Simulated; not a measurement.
# Optical spectrum of BaTiO3, level by level, part 2 of 2

Aim: to see which settings the spectrum of BaTiO3 depends on, and what each costs.

DFT, PBE, plane-wave PAW, default files, scalar-relativistic, independent-particle optical response without local fields.

So far, electronic dielectric constant ε∞, mean over x, y and z (by symmetry where fewer were run): step 2 (spectrum) 6.84.

In doubt: masses and optical values from hybrid runs of this build are listed as unsure, which bears on optical spectra.

## Step 6: Functional r2SCAN

The geometry of step 2 again, with the functional and the cutoff changed.

One rung up from the GGA: a meta-GGA.

This step: DFT, r2SCAN, plane-wave PAW, default files, scalar-relativistic, independent-particle optical response without local fields.

Input file input.yaml:

```yaml
crystal:
  lattice:
    - [4.006, 0.0, 0.0]
    - [0.0, 4.006, 0.0]
    - [0.0, 0.0, 4.006]
  atoms:
    - { symbol: Ba, position: [0.5, 0.5, 0.5] }
    - { symbol: Ti, position: [0.0, 0.0, 0.0] }
    - { symbol: O, position: [0.0, 0.0, 0.5] }
    - { symbol: O, position: [0.0, 0.5, 0.0] }
    - { symbol: O, position: [0.5, 0.0, 0.0] }
kpoints:
  mp_grid: { grid: [6, 6, 6] }
scf:
  occupations: { method: fixed }
hamiltonian:
  xc: r2scan
  pseudopotentials: { kind: paw }
output:
  optics:
    e_range: [0, 20]
    de: 0.05
    sigma: 0.1
    nscf_kmesh: { grid: [6, 6, 6] }
    bands: { spectra_wanted_up_to: 20 }
```

Total energies of two functionals don't compare. The cutoff isn't typed and follows the default for these files.

Run with:

```sh
> dft run input.yaml --threads 4 --pin off --max-ram 8192MiB --backend cpu --events-out ev --progress --plain --runs-dir out
```

Numbers of over 12 decimals in the logs are rounded to 6 here.

What it wrote:

```text
[...]
Crystal: 5 atoms, lattice volume = 64.288 Å³
Basis set: ecut = 500 eV, 1647 PW (Γ), exchange–correlation on 120×120×120 points (64 copies of the dense FFT grid, shifted against one another)
Bands: 25, of which v1, the nominal top of the filled ones, is band 20 counted from 1 (19 counted from 0)
[...]
k-points: 20 of 216
[...]
SCF 1 converged in 10 iterations: F = -10183.790401 eV  dr2 = 1.39e-12
[...]
SCF converged after 10 iterations
Free energy (F): -10183.790401 eV
[...]
Fermi energy:    9.955497 eV
[...]
(head of the table of spectra)
# eps_inf(xx yy zz) = 6.055774 6.055774 6.055774
# eps_inf_bands = all
# eps_inf_summed_bands(xx yy zz) = 5.977343 5.977343 5.977343
# eps_inf_completed(xx yy zz) = 6.055774 6.055774 6.055774
# k_sum = mesh_cells
# eps2_relative_error = 0.0014
# eps_inf_relative_error = 0.0039
# f_sum_n_eff(xx yy zz) = 27.594845 27.594845 27.594845 of n_electrons = 40.000000
# f_sum_n_eff_momentum_only(xx yy zz) = 22.072434 22.072434 22.072434
# n_bands = 56
# n_bands_set_by = photon_energy
# valid_up_to_ev = 28.385621
# evaluated_top_ev = 91.800000
# all_electron_strengths = true
# band_completion = completed
# lanczos_steps = 8
# wanted_up_to_ev = 20.000000
# change_inside_cells = 0.0009 (estimated)
```

The job ended after 19 s (4 threads of Intel Xeon Platinum 8259CL at 2.50GHz (Skylake/Cascade Lake), shared host; peak memory 1 GiB; 69 s of CPU time).

Numbers from this step:

| Quantity | Value |
| --- | --- |
| electronic dielectric constant ε∞, mean over x, y and z (by symmetry where fewer were run) | 6.056 |
| absorption onset, first axis (α over 10⁴ cm⁻¹, or the direct gap if that lies higher) | 2.284 eV |
| main peak of Im epsilon, first axis | 4.584 eV |
| centre of weight of the strongest loss peak in the window | 13.96 eV |
| photocurrent from vertical transitions in a film 500 nm thick on a perfect mirror (two passes), AM1.5G, no front reflection, all carriers collected | 8.990 mA/cm² |
| least direct gap on the mesh | 2.267 eV |
| spectra valid up to | 28.39 eV |
| program's estimate of the k-sum error in Im epsilon | 0.14 % |
| electrons in the f-sum | 27.59 |

The runs together. Im ε against photon energy; read off at these points:

```
photon energy (eV)  base run  functional r2SCAN
               1.0         0                  0
               2.0     0.578             1.5e-5
               3.0      4.12               2.90
               4.0      9.59               6.27
               4.2      9.67               7.41
               4.6      5.10               9.28
               5.0      3.56               4.69
               6.0      2.52               2.48
               7.0      4.64               3.87
               8.0      3.83               2.91
               8.8      5.41               3.78
               9.0      4.80               4.30
              10.0      4.71               3.86
              11.0      3.58               3.83
              12.0      2.68               2.72
              13.0      1.17               1.68
              14.0     0.768              0.922
              15.0     0.446              0.645
              16.0      1.16              0.568
              17.0      2.10               1.39
              18.0      4.14               1.91
              19.0      5.05               4.23
              19.2      4.49               4.82
              20.0      2.22               4.56
```

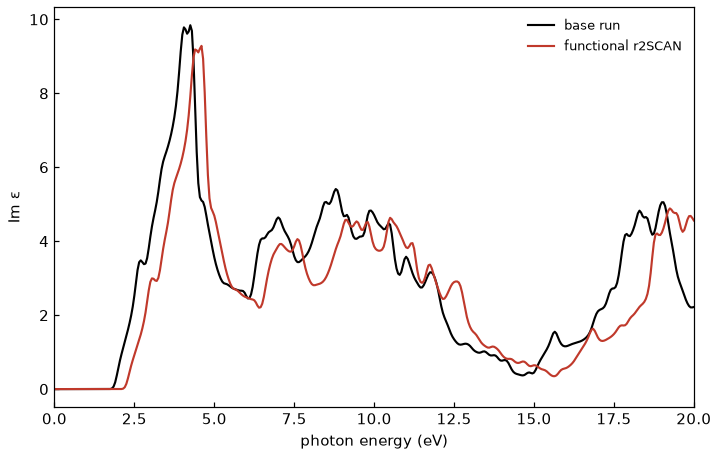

Im ε, plotted against photon energy.

ε∞ goes from 6.84 to 6.06, the least direct gap goes from 1.91 to 2.27 eV, the onset goes from 1.93 to 2.28 eV and the main peak goes from 4.25 to 4.58 eV, at 1.3 times the base run's time.

## Step 7: Static response with local fields, r2SCAN

A static field by perturbation theory: the induced potential is included, and the Born charges come with it.

This step: DFT, r2SCAN, plane-wave PAW, default files, scalar-relativistic, static field response by perturbation theory with local fields.

Changes to input.yaml since step 6:

```diff
@@ -18,8 +18,2 @@
   pseudopotentials: { kind: paw }
-output:
-  optics:
-    e_range: [0, 20]
-    de: 0.05
-    sigma: 0.1
-    nscf_kmesh: { grid: [6, 6, 6] }
-    bands: { spectra_wanted_up_to: 20 }
+dielectric: {}
```

What it wrote:

```text
[...]
Crystal: 5 atoms, lattice volume = 64.288 Å³
Basis set: ecut = 500 eV, 1647 PW (Γ), exchange–correlation on 120×120×120 points (64 copies of the dense FFT grid, shifted against one another)
Bands: 25, of which v1, the nominal top of the filled ones, is band 20 counted from 1 (19 counted from 0)
[...]
k-points: 40 of 216 (irreducible under 8 space group operations, time reversal used)
[...]
SCF 1 converged in 9 iterations: F = -10183.790401 eV  dr2 = 2.80e-11
[...]
DFPT response loops at Γ: preconditioner auto → none (the input reference at scf.mixing.eps_inf says where Resta's filter doesn't serve); β = 0.50; Broyden in place of MSR1
[...]
Bands: 21, of which v1, the nominal top of the filled ones, is band 20 counted from 1 (19 counted from 0)
k-points: 20 of 512
[...]
SCF 1 converged in 4 iterations: F = -10183.777268 eV  dr2 = 1.11e-8
[...]
SCF converged after 9 iterations
Free energy (F): -10183.790401 eV
[...]
Fermi energy:    9.955497 eV
[...]
ε∞ (high-frequency dielectric tensor):
[...]
solved inside a basis spanned on kpoints, on 8×8×8 k-points, its susceptibility summed on 10×10×10: ε∞ is read to err by 2.0e-2, Z* by 2.9e-2 e (field_mesh: kpoints solves on kpoints); Z* is corrected for what the basis lacks
```

It took 43 s on 4 threads; peak memory 1 GiB.

ε∞ with local fields:

```
6.06 0.00 0.00
0.00 6.06 0.00
0.00 0.00 6.06
```

Diagonal elements. Born, by row:

```
atom  Z*xx (e)  Z*yy (e)  Z*zz (e)
 Ba1     2.732     2.732     2.732
 Ti2     7.216     7.216     7.216
  O3    -2.112    -2.112    -5.724
  O4    -2.112    -5.724    -2.112
  O5    -5.724    -2.112    -2.112
```

The ε∞ with local fields is isotropic, 6.06.

## Step 8: The ladder

Missteps, static runs and runs along another axis are left out of this table.

Times are for 4 threads of Intel Xeon Platinum 8259CL at 2.50GHz (Skylake/Cascade Lake), shared host. Results by setting:

```
no.                                                        run  electronic dielectric constant ε∞, mean over x, y and z (by symmetry where fewer were run)  least direct gap on the mesh (eV)     time  memory (GiB)
  1                                                   spectrum                                                                                       6.836                              1.913     14 s          0.87
  2  base functional on a coarse mesh, 5×5×5 (k not converged)                                                                                       6.631                              1.896    2.5 s          0.40
  3                             hybrid HSE06 (k not converged)                                                                                       4.674                              3.275  5.9 min           1.4
  4                                             functional LDA                                                                                       7.040                              1.824     14 s          0.88
  5                                          functional r2SCAN                                                                                       6.056                              2.267     19 s           1.0
```

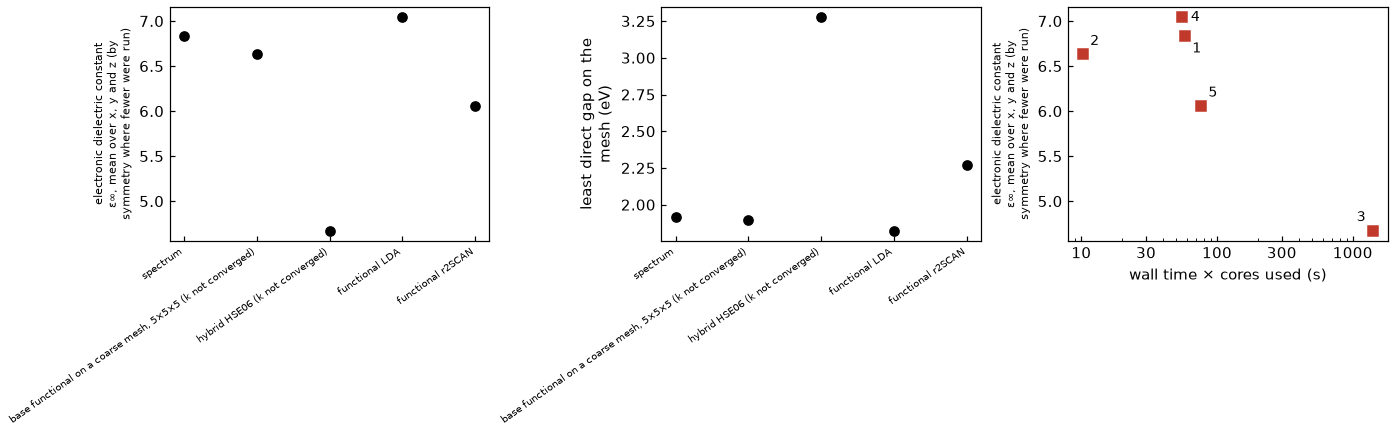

The series as plots; the last panel sets the first result against cost, with the runs numbered as in the table.

## Step 9: Outcome

```
electronic dielectric constant ε∞, mean over x, y and z (by symmetry where fewer were run) (independent particles)                                  : 6.84
absorption onset, first axis (α over 10⁴ cm⁻¹, or the direct gap if that lies higher)                                                               : 1.93 eV
main peak of Im epsilon, first axis                                                                                                                 : 4.25 eV
centre of weight of the strongest loss peak in the window, first axis                                                                               : 13.4 eV
photocurrent from vertical transitions in a film 500 nm thick on a perfect mirror (two passes), AM1.5G, no front reflection, all carriers collected : 15.8 mA/cm²
electronic dielectric constant ε∞, mean over x, y and z (by symmetry where fewer were run) (static response with local fields, r2SCAN)              : 6.06
```

**Reading.** ε∞ moves most in “hybrid HSE06, against base functional on a coarse mesh, 5×5×5” (-30 %), “functional r2SCAN” (-11 %) and “functional LDA” (+3 %). Absorption passes 10⁴ cm⁻¹ from the direct gap on, 1.91 eV, inside the visible range. Across the runs of step 8 the electronic dielectric constant ε∞, mean over x, y and z (by symmetry where fewer were run) runs from 4.67 (hybrid HSE06 (k not converged)) to 7.04 (functional LDA), while the wall time spans a factor of 139. In the base spectrum excitons and phonon-assisted transitions are missing, and so are local fields; PBE gaps are as a rule too small, which pulls the onset down and ε∞ up. In the base run ε includes the program's bounded estimate of what the bands above those summed add. Spin-orbit coupling is left out although heavy atoms are present.

[Logs are printed without paths, hosts, clocks, repeated set-up lines and the standing remarks that a program may print on its own settings, such as how far it seeks lower states.]

[Hosts, paths, dates, database ids (printed as entryN), source tags and the programs' standing remarks are cut or masked in the printed files.]
